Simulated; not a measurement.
# O_i in ZnO: formation energy and charge states

An O interstitial, placed in a void with 6 neighbours (O_i) in ZnO (P6₃mc), in a supercell of 72 atoms. The total energies were computed with r²SCAN. Zero on the horizontal axis is the valence edge.

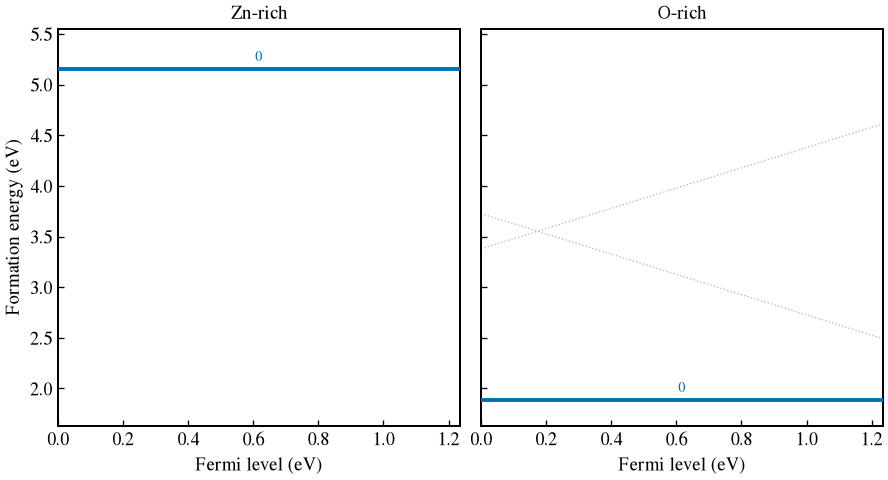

Of the charge states that were run, from +1 to −2, 0 is the lowest for every Fermi level in the gap, so no transition level lies there. Going from Zn-rich to O-rich conditions lowers all formation energies by 3.27 eV and leaves the transition levels where they are. Dotted lines continue the other charge states. Each limit is set by that element alone; where another compound of these elements is stable, the true range is narrower. Charge states from +1 to −2 were run. In charge state −2 carriers would sit in a band of the host, so it is left out. Only this site was run; in some charge states another one may be lower. The corrections for finite cell size reach 0.19 eV. The gap is 1.23 eV in r²SCAN, as a rule still less than the measured one.

Wall times in the study that this comes from, which may hold more runs than are used here, all on 4 threads of Arm Neoverse V2, shared host:

| run | level | formula | atoms | charge | k-mesh | cutoff | runs | wall time |
| --- | --- | --- | --- | --- | --- | --- | --- | --- |
| relaxation of atoms | r2SCAN | Zn36O37 | 73 | -2 to 0 | 1×1×1 | 500 eV | 2 | 3.9 to 11 min each |
| relaxation of atoms | r2SCAN, spin-polarised | Zn36O37 | 73 | -2 to +1 | 1×1×1 | 500 eV | 4 | 12 to 26 min each |
| relaxation of atoms and bands | r2SCAN | ZnO | 4 | 0 | 3×3×2 | 500 eV | 1 | 6.8 s |
| SCF, from a saved state | r2SCAN | Zn36O37 | 73 | -2 to 0 | 2×2×2 | 500 eV | 6 | 3.4 to 7 min each |
| SCF and fields at the nuclei, from a saved state | r2SCAN, spin-polarised | Zn36O37 | 73 | -2 to +1 | 2×2×2 | 500 eV | 4 | 8.5 to 13 min each |
| SCF and bands | r2SCAN | ZnO | 4 | 0 | 6×6×4 | 500 eV | 1 | 5.4 s |
| place-levels (post-processing) | r2SCAN | Zn36O37 | 73 | 0 | – | – | 1 | 0.68 s |

Each time is that of one step. Some steps read the files of earlier runs, which need not all be listed here.
